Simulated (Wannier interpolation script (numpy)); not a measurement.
# Rh: spin Hall effect against filling

Rhodium (Rh) (space group Fm3̄m, No. 225), with a = 3.796 Å. The run is a PBE calculation with spin–orbit coupling in the unnamed code; Wannier functions (6 × 6 × 6 k-points) carry it to the 114 × 114 × 114 points of the sum, with Fermi occupations at 300 K. In σ^z_xy the upper letter is the direction of the spin, the lower ones those of current and field. The unit, (ħ/e) S/cm, gives half the numbers of ħ/2e. In this cubic crystal one number holds for every such set of perpendicular axes, up to the sign.

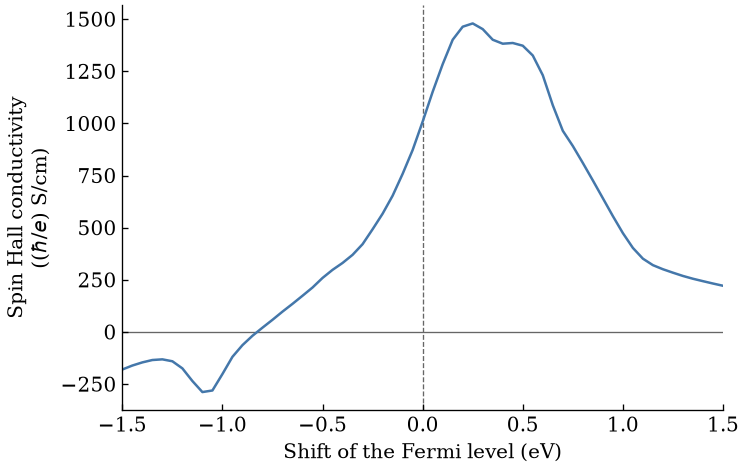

At the Fermi level the spin Hall conductivity is 1010 (ħ/e) S/cm. It is sensitive to the filling: within 0.1 eV to either side it ranges from 758 to 1280 (ħ/e) S/cm. The curve crosses zero at about −0.85 eV. The curve lies farthest from zero at +0.25 eV, with 1480 (ħ/e) S/cm. Other potentials or Wannier functions can move such values by a tenth or more. Across the transition series the intrinsic value tends to be negative up to about half filling of the d shell and positive beyond. Rh, with 9 valence electrons, follows that rule. The horizontal axis shifts the Fermi level through fixed bands, a rough stand-in for doping or alloying. What impurities add to the effect isn't part of this sum.

Measured cost: 44 s on 2 threads of Arm Neoverse V1, shared host (Wannier interpolation script, sums over meshes up to 114×114×114, PBE, spin-orbit, Rh, 1 atom, k-mesh 6×6×6, cutoff 420 eV). The earlier runs whose files it reads are not counted.
